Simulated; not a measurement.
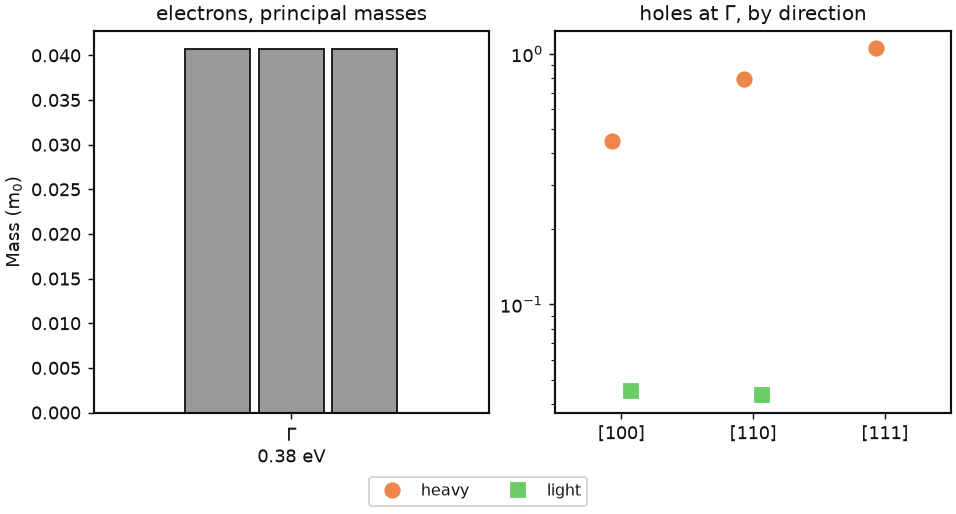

Effective masses at the band extrema of zincblende CdTe, space group F-43m, 2 atoms in the primitive cell, in a cell relaxed beforehand (cubic a = 6.489 Å), in units of the free-electron mass, from finite differences of the levels. Left, the three principal masses of each conduction valley, with its energy above the valence top; right, the masses of the bands that meet at the valence top. The light hole along [111] is left out.

PBEsol, all-electron LAPW, spin-orbit coupling, no magnetisation, 6×6×6 k mesh, fixed occupations.

Hole masses: heavy 0.45 and light 0.0453 along [100], heavy 1.05 along [111].

Question: Estimate the light-hole mass along [111] from the Luttinger form.

Answer: Along [100] the inverse masses are γ1 ∓ 2γ2, so γ1 = 12.15 and γ2 = 4.96. Along [111] they are γ1 ∓ 2γ3 and add up to 2γ1, which gives a light mass of 0.0428. The run gives 0.0429, and γ3 = 5.59.

Question: What are the masses of the lowest valley?

Answer: It lies at Γ, 0.38 eV above the valence top, and is isotropic with m* = 0.0407.

LDA, GGA and most meta-GGA functionals understate gaps. An understated gap makes light masses too light.

Cost: the run behind this (2 atoms in its input) took 63 s of wall time on one thread of Arm Neoverse V1, with a peak memory of 0.46 GiB. The command was `dft run input.yaml --threads 1 --pin off --max-ram 3072MiB --backend cpu --events-out ev --progress --plain --runs-dir out`. The host was shared with other jobs. The program was a development build.
